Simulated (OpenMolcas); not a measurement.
# N2O (nitrous oxide) at PW6B95/cc-pVTZ

Aim: the vertical ionisation energy of N2O (nitrous oxide) at PW6B95/cc-pVTZ, from 2 runs. 

The calculation is run with OpenMolcas 26.06.

**Experimental background.**

From NIST CCCBDB, for the gas: dipole moment 0.17 D.

The results are compared with them further down.

### Step 1. The structure to begin with

N2O: 3 atoms, total charge 0, spin state singlet. SMILES: `N#[N+][O-]`. The shape is that of a PBE0-D4/def2-TZVP optimisation.

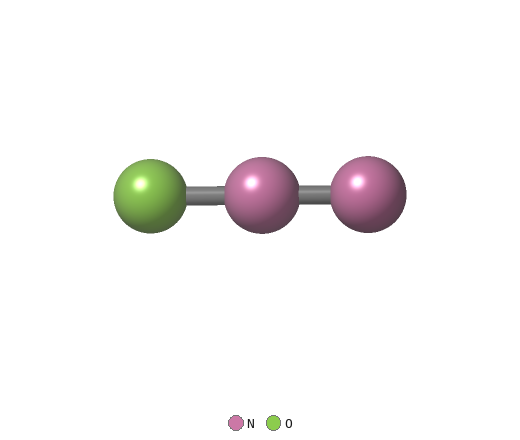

The structure, seen from a chosen angle (nitrogen pink, oxygen green).

### Step 2. A single-point energy at PW6B95/cc-pVTZ

Contents of geom.xyz:

```xyz
3

N     -0.511700     1.001300    -0.167900
N     -0.008400     0.016500    -0.002800
O      0.520100    -1.017800     0.170700
```

Contents of job.inp:

```
* N2O Kohn-Sham DFT

&GATEWAY
 BasLib=$CurrDir
 Coord=geom.xyz
 Basis=cc-pVTZ
 Group=NoSym

&SEWARD

&SCF
 KSDFT=HYB_MGGA_XC_PW6B95
 PrOrbitals=0
```

The basis set cc-pVTZ is read from a file made from the Basis Set Exchange's data (not shown).

Started as:

```console
$ export MOLCAS_MEM=1860
$ pymolcas job.inp > job.log
```

What it wrote:

```text
--- Start Module: gateway ---
[...]
--- Stop Module: gateway /rc=_RC_ALL_IS_WELL_ ---
--- Start Module: seward ---
[...]
      Basis functions           90
--- Stop Module: seward /rc=_RC_ALL_IS_WELL_ ---
[...]
--- Start Module: scf ---
[...]
       Convergence after  13 Iterations
[...]
::    Total KS-DFT energy                            -184.9462257029
[...]
      Total spin, S                                     0.0000000000
[...]
      Total electronic charge=   22.000000
      Total            charge=   -0.000000
[...]
      Dipole Moment (debye):
      Origin of the operator (angstrom)=    0.0235   -0.0461    0.0077
                   X= -2.2439E-02               Y=  4.4035E-02               Z= -7.4510E-03           Total=  4.9981E-02
      Quadrupole Moment (debye*angstrom):
[...]
--- Stop Module: scf /rc=_RC_ALL_IS_WELL_ ---
[...]
```

It took 8.7 s on 1 thread of Arm Neoverse V2, shared host; peak memory 0.49 GiB.

### Step 3. The doublet cation at the same level

geom.xyz is that of step 2.

Contents of job.input:

```
&GATEWAY
 BASLIB = $CurrDir
 COORD = geom.xyz
 BASIS = cc-pVTZ
 GROUP = NoSym

&SEWARD

&SCF
 UHF
 CHARGE = 1
 SPIN = 2
 KSDFT = HYB_MGGA_XC_PW6B95
 PRORBITALS = 0
```

The basis set cc-pVTZ is read from a file made from the Basis Set Exchange's data (not shown).

Started as:

```console
$ export MOLCAS_MEM=1860
$ pymolcas job.input > job.log
```

What it wrote:

```text
--- Start Module: gateway ---
[...]
--- Stop Module: gateway /rc=_RC_ALL_IS_WELL_ ---
--- Start Module: seward ---
[...]
      Basis functions           90
--- Stop Module: seward /rc=_RC_ALL_IS_WELL_ ---
[...]
--- Start Module: scf ---
[...]
       Convergence after  23 Iterations
[...]
::    Total KS-DFT energy                            -184.4733398523
[...]
      Total spin, S                                     0.5096548360
[...]
      Total electronic charge=   21.000000
      Total            charge=    1.000000
[...]
      Dipole Moment (debye):
      Origin of the operator (angstrom)=    0.0235   -0.0461    0.0077
                   X= -6.9557E-02               Y=  1.3624E-01               Z= -2.2911E-02           Total=  1.5467E-01
      Center of Charge (angstrom)
[...]
--- Stop Module: scf /rc=_RC_ALL_IS_WELL_ ---
[...]
```

Run time: 19 s. Hardware: 1 thread of Arm Neoverse V2, shared host; peak memory 0.49 GiB.

### Step 4. Outcome

At PW6B95/cc-pVTZ:

```
                                          quantity          value
                         singlet N2O: total energy  -184.94623 Eh
                        singlet N2O: dipole moment         0.05 D
                          singlet N2O: HOMO energy       -9.85 eV
                          singlet N2O: LUMO energy        0.01 eV
                        singlet N2O: HOMO–LUMO gap        9.86 eV
                      doublet cation: total energy  -184.47334 Eh
doublet cation: HOMO energy (highest over α and β)      -19.65 eV
 doublet cation: LUMO energy (lowest over α and β)      -15.92 eV
                              doublet cation: ⟨S²⟩          0.769
vertical ionisation energy (to the doublet cation)      12.868 eV
```

**Reading.** This program's gradients are faulty for this kind of reference, so any forces in the log (doublet cation) can't be trusted; the energy can. Removing an electron at fixed nuclei costs 12.87 eV (1242 kJ/mol). The negative HOMO energy of the first species, 9.85 eV, lies 3.01 eV below that difference. At PW6B95/cc-pVTZ: The measured dipole moment is 0.17 D (NIST CCCBDB); the computed value is 0.12 D (71 %) too low.
